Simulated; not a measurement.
# The (211) face of bcc Ta (12-atom slab): surface electronic structure, part 2 of 2

Wanted: the bands by layer, the work function or ionisation potential, and valence spectra of the (211) face of bcc Ta (12-atom slab).

DFT, PBEsol, plane-wave PAW, default files, scalar-relativistic (the session's first sound run).

So far: The starting structure; Layer-resolved bands, DOS and potential.

## Step 2: Layer-resolved bands, DOS and potential (continued)

The planar mean, electrostatic potential oscillates, so the rows of the table below give means over windows of 1.3 Å about each position, cut where the curve ends. Its maxima inside the range that stand out by 2 % of the span (Å: eV): 9.1: -8.79, 10.4: -9.16, 11.7: -9.47, 13.1: -8.87, 14.4: -8.85, 15.7: -8.87, 17.2: -9.47, 18.5: -9.16, 19.7: -8.79. Its minima: 7.5: -12.4, 9.8: -11.1, 11.1: -11.3, 12.4: -11.2, 13.7: -11.0, 15.1: -11.0, 16.4: -11.2, 17.7: -11.3, 19.0: -11.1, 21.3: -12.4.

From the Fermi level. Table of planar mean, electrostatic potential by z; means over each step:

| z (Å) | planar mean, electrostatic potential (eV) |
| --- | --- |
| 0.65 | 4.04 |
| 1.95 | 4.04 |
| 3.25 | 4.03 |
| 4.55 | 3.94 |
| 5.85 | 2.06 |
| 7.15 | -9.31 |
| 8.45 | -11.1 |
| 9.75 | -10.1 |
| 11.05 | -10.3 |
| 12.35 | -10.2 |
| 13.65 | -9.96 |
| 14.95 | -9.96 |
| 16.25 | -10.1 |
| 17.55 | -10.3 |
| 18.85 | -10.1 |
| 20.15 | -10.5 |
| 21.45 | -10.8 |
| 22.75 | 0.772 |
| 24.05 | 3.86 |
| 25.35 | 4.03 |
| 26.65 | 4.04 |
| 27.95 | 4.04 |

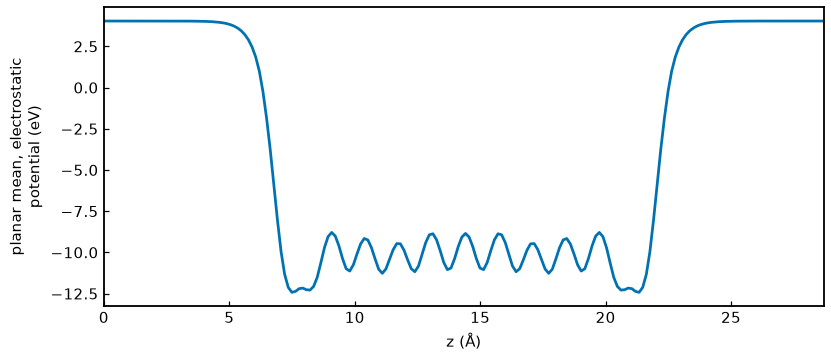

Planar mean, electrostatic potential, plotted against z.

Shapes are the site's partial DOS without matrix elements, which overweights lines from ligand s bands. Intensity, Ta L-beta5 against emission energy less the core level's binding energy, zero at the Fermi level; read off at these points:

| emission energy less the core level's binding energy (eV) | intensity, Ta L-beta5 (% of the unpolarised maximum) |
| --- | --- |
| -9.0 | 13.6 |
| -8.0 | 18.0 |
| -7.0 | 24.7 |
| -6.0 | 34.9 |
| -5.0 | 49.6 |
| -4.0 | 68.0 |
| -3.0 | 85.9 |
| -2.0 | 98.1 |
| -1.5 | 100.0 |
| -1.0 | 97.9 |
| 0.0 | 82.1 |
| 1.0 | 59.4 |

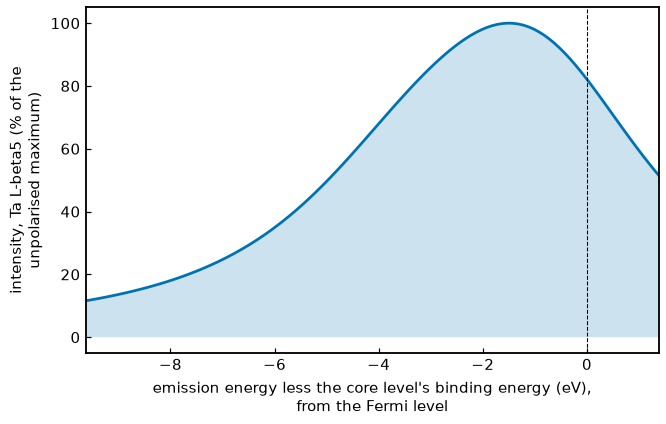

Intensity, Ta L-beta5, plotted against emission energy less the core level's binding energy.

Sums over each group's atoms; left-over states aren't shared out by site. Site centres, by row:

| group | element | shell | occupied states | centre of occupied part (eV) | centre up to the window's top (eV) |
| --- | --- | --- | --- | --- | --- |
| layer 1 | Ta | 6s | 0.9752 | -3.219 | -2.471 |
| layer 1 | Ta | 5d | 3.964 | -1.519 | -0.8212 |
| layer 2 | Ta | 6s | 0.8451 | -3.946 | -3.263 |
| layer 2 | Ta | 5d | 3.985 | -1.793 | -1.211 |
| layer 3 | Ta | 6s | 0.7796 | -4.232 | -3.648 |
| layer 3 | Ta | 5d | 4.02 | -1.957 | -1.515 |
| middle | Ta | 6s | 1.621 | -4.011 | -3.675 |
| middle | Ta | 5d | 8.072 | -1.742 | -1.32 |
| other layers | Ta | 6s | 5.816 | -3.936 | -3.416 |
| other layers | Ta | 5d | 28 | -1.786 | -1.258 |

Shapes are the site's partial DOS without matrix elements, which overweights lines from ligand s bands. Emission peaks, by row:

| line | energy (eV) | height (%) |
| --- | --- | --- |
| Ta L-beta5 | -1.5 | 100 |

The spectra weight each projected shell by its atomic cross section (Dirac–Hartree–Slater) and angular factor, for linear light with the analyser at 54.7° from the polarisation. Broadening, on top of any smearing of the DOS itself: a Gaussian of 0.15 eV and a Lorentzian of 0.05 eV plus 0.03 times the binding energy (full widths), Fermi edge at 300 K. Each atom is damped by exp[−depth/(λ cos θ)], θ = 30° from the normal, λ from the universal curve. The files freeze Ta 4f, so the spectra stop above those lines. Curves are cut 10 eV under the photon energy, above any shell that the free atom's threshold puts out of reach, or at the lower edge of the window: 9.7 eV at 21.2 eV, 9.7 eV at 60 eV, 9.7 eV at 400 eV, 9.7 eV at 1486.7 eV and 9.7 eV at 5414.7 eV. A star in tables and legends marks shells that hold the states left over by the projection (1.6 % of the filled ones), a stand-in for orbitals that the files don't project on. Dipole terms alone, which is rough above 3 keV; no background, satellites or final-state effects.

Share of each shell in the spectrum's area (%), by photon energy:

| shell | 21.2 eV | 60 eV | 400 eV | 1486.7 eV | 5414.7 eV |
| --- | --- | --- | --- | --- | --- |
| Ta 6s | 0.1 | 0.6 | 5.4 | 3.7 | 8.7 |
| Ta 5d | 99.7 | 99.2 | 94.3 | 96.0 | 90.8 |

Regions along c: top from 19.8 to 25.6 Å, middle from 12.6 to 16.2 Å.

States with weight above 0.08 nearest the zero at (0,½) of the zone, within the window kept, -7.8 to 2.1 eV (levels that the program groups as degenerate share a row):

| E (eV) | weight, total | weight, top | weight, middle |
| --- | --- | --- | --- |
| -1.68 | 2.00 | 0.36 | 0.57 |
| -1.52 | 2.00 | 0.17 | 0.61 |
| -1.14 | 2.00 | 0.28 | 0.29 |
| -0.86 | 2.00 | 0.41 | 0.45 |
| -0.34 | 2.00 | 0.25 | 0.66 |
| -0.05 | 2.00 | 0.24 | 0.45 |
| 0.15 | 2.00 | 0.62 | 0.27 |
| 0.60 | 2.00 | 0.31 | 0.47 |
| 0.74 | 2.00 | 0.40 | 0.52 |
| 1.39 | 2.00 | 0.71 | 0.16 |

States with weight above 0.08 nearest the zero at (½,½) of the zone, within the window kept, -7.8 to 2.1 eV (levels that the program groups as degenerate share a row):

| E (eV) | weight, total | weight, top | weight, middle |
| --- | --- | --- | --- |
| -1.31 | 2.00 | 0.30 | 0.33 |
| -1.01 | 2.00 | 0.35 | 0.52 |
| -0.71 | 2.00 | 0.46 | 0.21 |
| -0.66 | 2.00 | 0.40 | 0.32 |
| -0.55 | 2.00 | 0.12 | 1.05 |
| -0.40 | 2.00 | 0.24 | 0.58 |
| -0.35 | 2.00 | 0.46 | 0.31 |
| -0.11 | 2.00 | 0.48 | 0.29 |
| 0.29 | 2.00 | 0.44 | 0.31 |
| 1.08 | 2.00 | 0.32 | 0.50 |

The largest force component on a free atom is 0.012 eV/Å, so the atoms are at rest for these settings too. At the Fermi level the DOS is 16.84 states/eV a cell, and on the broadened curves Ta 5d holds 86 % of the total there.

## Step 3: With spin–orbit coupling

This step: DFT, PBEsol, plane-wave PAW, default files, with spin-orbit coupling.

Spin–orbit coupling splits and shifts levels of heavy atoms, so the bands are solved again with spinors.

The input, input.yaml:

```yaml
crystal:
  lattice:
    - [5.4766761838, 0.0, 0.0]
    - [-6.970315143, 2.4391022067, 0.0]
    - [0.0, 0.0, 28.8309092157]
  atoms:
    - { symbol: Ta, position: [0.1349789805, 0.1349789805, 0.7477548002] }
    - { symbol: Ta, position: [0.7325138196, 0.2325138196, 0.7086679493] }
    - { symbol: Ta, position: [0.4224802959, 0.4224802959, 0.661579944] }
    - { symbol: Ta, position: [0.0852048958, 0.5852048958, 0.6154520827] }
    - { symbol: Ta, position: [0.75, 0.75, 0.570146824] }
    - { symbol: Ta, position: [0.416666667, 0.916666667, 0.523382275] }
    - { symbol: Ta, position: [0.083333333, 0.083333333, 0.476617725] }
    - { symbol: Ta, position: [0.75, 0.25, 0.429853176] }
    - { symbol: Ta, position: [0.4147951042, 0.4147951042, 0.3845479173] }
    - { symbol: Ta, position: [0.0775197041, 0.5775197041, 0.338420056] }
    - { symbol: Ta, position: [0.7674861804, 0.7674861804, 0.2913320507] }
    - { symbol: Ta, position: [0.3650210195, 0.8650210195, 0.2522451998] }
kpoints:
  mp_grid: { grid: [20, 20, 1] }
  band_path:
    path:
      - [[0.5, 0.0, 0.0], [0.0, 0.0, 0.0], [0.0, 0.5, 0.0]]
      - [[0.5, 0.5, 0.0], [0.0, 0.0, 0.0], [0.5, -0.5, 0.0]]
    npoints: 15
scf:
  occupations: { method: fermi_dirac, width: 0.05 }
  n_extra_bands: 26
hamiltonian:
  xc: pbesol
  pseudopotentials: { kind: paw_fr }
output:
  forces: true
  write_potential: true
  volumetric_format: []
  fatbands: true
magnetization:
  noncollinear: true
  spin_orbit: true
```

Started as:

```console
$ dft run input.yaml --threads 8 --pin off --max-ram 20480MiB --backend cpu --events-out ev --progress --plain --runs-dir out
```

Numbers of over 12 decimals in the logs are rounded to 6 here.

The log of the run:

```text
[...]
non-collinear run that drives no moment, with spin-orbit: no starting moment large enough to seed its density (crystal.atoms[].spin), no starting occupations that ask for one, no magnetisation constraint and no magnetic field, so the semilocal B_xc is pinned to zero
Crystal: 12 atoms, lattice volume = 385.128 Å³
Basis set: ecut = 420 eV, 7543 PW (Γ), FFT grids on a1+a2, −2a1−a2, a3, exchange–correlation on 40×64×400 points (8 copies of the dense FFT grid, shifted against one another)
Bands: 182, of which v1, the nominal top of the filled ones, is band 156 counted from 1 (155 counted from 0)
Symmetry: 4 space group operations + 4 with time reversal
[...]
k-points: 121 of 400
Projection manifold: j_resolved (fully-relativistic pseudo-atomic orbitals)
[...]
SCF iter   1: F=—  HF=-117945.763390 eV  |F-HF|=—  |Δ(HF+E_count)|=         —  Δρ=4.63e-2  dr2=1.90e2  dr2_m=0.00e0 (ungated)  ethr=3.10e-3  |M|=0.00e0 ∫|m|=0.00e0 μB  |m|>n=0.0e0 m-floor=0.0e0 τ_xc=0.0e0  β_m=1.00  ⟨swp⟩=8.8  Hψ=61310  notcnv=0  defer=460
[...]
spin=Noncollinear: LDOS preconditioning applied to the charge; magnetization (m_x, m_y, m_z) channels mix plain (no charge-response kernel on spin).
SCF iter   2: F=—  HF=-117944.906939 eV  |F-HF|=—  |Δ(HF+E_count)|=   8.56e-1  Δρ=4.51e-2  dr2=2.28e2  dr2_m=0.00e0 (ungated)  ethr=3.10e-3  |M|=0.00e0 ∫|m|=0.00e0 μB  |m|>n=0.0e0 m-floor=0.0e0 τ_xc=0.0e0  β_m=0.64  ⟨swp⟩=9.5  Hψ=41554  notcnv=0  defer=1504
[...]
SCF iter  11: F=-117938.436626 eV  HF=-117938.436626 eV  |F-HF|=8.73e-11  |Δ(HF+E_count)|=   5.69e-8  Δρ=7.35e-7  dr2=5.49e-9  dr2_m=0.00e0 (ungated)  ethr=6.41e-11  |M|=0.00e0 ∫|m|=0.00e0 μB  |m|>n=0.0e0 m-floor=0.0e0 τ_xc=0.0e0  ⟨swp⟩=28.2  Hψ=104882  notcnv=0
SCF 1 converged in 11 iterations: F = -117938.436626 eV  dr2 = 5.49e-9
[...]
NSCF: frozen V_eff on 62 k-points
[...]
SCF converged after 11 iterations
Magnetization: |M| = 0.0000 μB,  M = (+0.0000, +0.0000, +0.0000) μB
Absolute magnetization: 0.0000 μB (∫|m|)
  site 0: m = (+0.0000, +0.0000, +0.0000) μB, |m| = 0.0000 μB  (R = 1.08 Å)
  site 1: m = (+0.0000, +0.0000, +0.0000) μB, |m| = 0.0000 μB  (R = 1.17 Å)
  site 2: m = (+0.0000, +0.0000, +0.0000) μB, |m| = 0.0000 μB  (R = 1.08 Å)
  site 3: m = (+0.0000, +0.0000, +0.0000) μB, |m| = 0.0000 μB  (R = 1.16 Å)
  site 4: m = (+0.0000, +0.0000, +0.0000) μB, |m| = 0.0000 μB  (R = 1.15 Å)
  site 5: m = (+0.0000, +0.0000, +0.0000) μB, |m| = 0.0000 μB  (R = 1.16 Å)
  site 6: m = (+0.0000, +0.0000, +0.0000) μB, |m| = 0.0000 μB  (R = 1.16 Å)
  site 7: m = (+0.0000, +0.0000, +0.0000) μB, |m| = 0.0000 μB  (R = 1.15 Å)
  site 8: m = (+0.0000, +0.0000, +0.0000) μB, |m| = 0.0000 μB  (R = 1.16 Å)
  site 9: m = (+0.0000, +0.0000, +0.0000) μB, |m| = 0.0000 μB  (R = 1.08 Å)
  site 10: m = (+0.0000, +0.0000, +0.0000) μB, |m| = 0.0000 μB  (R = 1.17 Å)
  site 11: m = (+0.0000, +0.0000, +0.0000) μB, |m| = 0.0000 μB  (R = 1.08 Å)
Free energy (F): -117938.436626 eV
[...]
Internal energy: -117938.294565 eV  (E = F + TS)
E sigma→0 (E₀):  -117938.365595 eV
Entropy (-TS):   -0.142061 eV (-11.838 meV/atom)
Fermi energy:    8.684262 eV
[...]
--- Forces (eV/Å), atoms counted from 1 ---
  atom   1  Ta    -0.00495141     0.00808562     0.00663313
  atom   2  Ta     0.01549447    -0.02530236     0.00399976
  atom   3  Ta    -0.00971938     0.01587169    -0.01844160
  atom   4  Ta    -0.00341567     0.00557777     0.01355391
  atom   5  Ta     0.01398652    -0.02283989    -0.18917563
  atom   6  Ta     0.00952419    -0.01555293     0.01260141
  atom   7  Ta    -0.00952419     0.01555293    -0.01260141
  atom   8  Ta    -0.01398652     0.02283989     0.18917563
  atom   9  Ta     0.00341567    -0.00557777    -0.01355391
  atom  10  Ta     0.00971938    -0.01587169     0.01844160
  atom  11  Ta    -0.01549447     0.02530236    -0.00399976
  atom  12  Ta     0.00495141    -0.00808562    -0.00663313
  max |Σ_I F_I| component: 3.47e-18 eV/Å
--- Band table (eV; the first three rows and the last of 121) ---
  k-point 0: bands = [... 152 lower, 8.6969, 8.6969, 8.8623, 8.8623, 8.9568, 8.9568, 9.0088, 9.0088, ... 22 higher]
  k-point 1: bands = [... 152 lower, 8.6938, 8.6938, 8.8748, 8.8748, 8.9275, 8.9275, 9.0180, 9.0180, ... 22 higher]
  k-point 2: bands = [... 152 lower, 8.7276, 8.7276, 8.7961, 8.7961, 8.8626, 8.8626, 8.9931, 8.9931, ... 22 higher]
  k-point 120: bands = [... 152 lower, 8.3454, 8.3454, 8.3454, 8.3454, 8.5732, 8.5732, 8.5732, 8.5732, ... 22 higher]
```

Run time: 17 min. Hardware: 8 threads of Arm Neoverse V2, shared host; peak memory 13 GiB; 2.2 h of CPU time.

This step gave:

| Property | Result |
| --- | --- |
| free energy | -117938.4366 eV |
| energy at zero smearing | -117938.3656 eV |
| smearing term TS | 0.1421 eV |
| Fermi energy | 8.684 eV |
| work function, upper face | 4.062 eV |
| work function, lower face | 4.062 eV |

The electronic bands at the labelled points (eV, zero at the Fermi level; # counts the bands kept):

| point | #55 | #56 | #57 | #58 | #59 | #60 | #61 | #62 |
| --- | --- | --- | --- | --- | --- | --- | --- | --- |
| (½,0) | -0.57 | -0.57 | -0.20 | -0.20 | -0.18 | -0.18 | 0.53 | 0.53 |
| Γ | -0.06 | -0.06 | 0.01 | 0.01 | 0.18 | 0.18 | 0.27 | 0.27 |
| (0,½) | -0.05 | -0.05 | 0.15 | 0.15 | 0.15 | 0.15 | 0.57 | 0.57 |
| jump to (½,½) | -0.39 | -0.39 | -0.34 | -0.34 | -0.34 | -0.34 | -0.11 | -0.11 |
| Γ | -0.06 | -0.06 | 0.01 | 0.01 | 0.18 | 0.18 | 0.27 | 0.27 |
| (½,−½) | -0.39 | -0.39 | -0.34 | -0.34 | -0.34 | -0.34 | -0.11 | -0.11 |

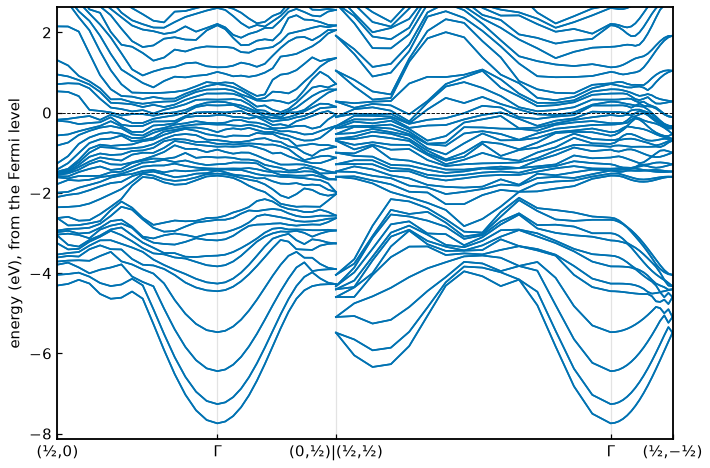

Electronic bands along the path.

Side by side:

| quantity | this run | base run | difference |
| --- | --- | --- | --- |
| work function, upper face (eV) | 4.0623 | 4.0371 | 0.0252 |
| work function, lower face (eV) | 4.0623 | 4.0371 | 0.0252 |

Of the bands kept, 12 cross the Fermi level on this path (spinor bands, one electron each).

## Step 4: Outcome

* work function: 4.04 eV
* Ta 5d centre of the filled part above −10 eV, from the plotted curve, middle: -1.78 eV
* Ta 5d centre of the filled part above −10 eV, from the plotted curve, layer 1: -1.58 eV
* Ta 5d centre of the filled part above −10 eV, from the plotted curve, layer 3: -1.99 eV

In words: The Fermi level of the (211) face of bcc Ta (12-atom slab) lies 4.04 eV below the vacuum. Only the strongest levels a point were stored, too few to count surface states. At 21.2 eV the valence spectrum has its highest listed peaks within 9.25 eV at 0.3 eV (Ta 5d), 0.8 eV (Ta 5d), 1.4 eV (Ta 5d) and 3.0 eV (Ta 5d). At 1486.7 eV the valence spectrum has its highest listed peaks within 9.25 eV at 0.3 eV (Ta 5d), 0.8 eV (Ta 5d), 1.4 eV (Ta 5d) and 3.0 eV (Ta 5d). The shell named is the one with most of the intensity, cross sections included, not always the one with most states there. With spin-orbit coupling on, the work function moves from 4.04 to 4.06 eV.

[Logs are printed without paths, hosts, clocks, repeated set-up lines and the standing remarks that a program may print on its own settings, such as how far it seeks lower states.]

[Hosts, paths, dates, database ids (printed as entryN), source tags and the programs' standing remarks are cut or masked in the printed files.]

[Maps of the electrostatic potential energy from the program leave out the sawtooth potential of an applied field or a dipole correction, so their vacuum need not be flat; work functions include it.]
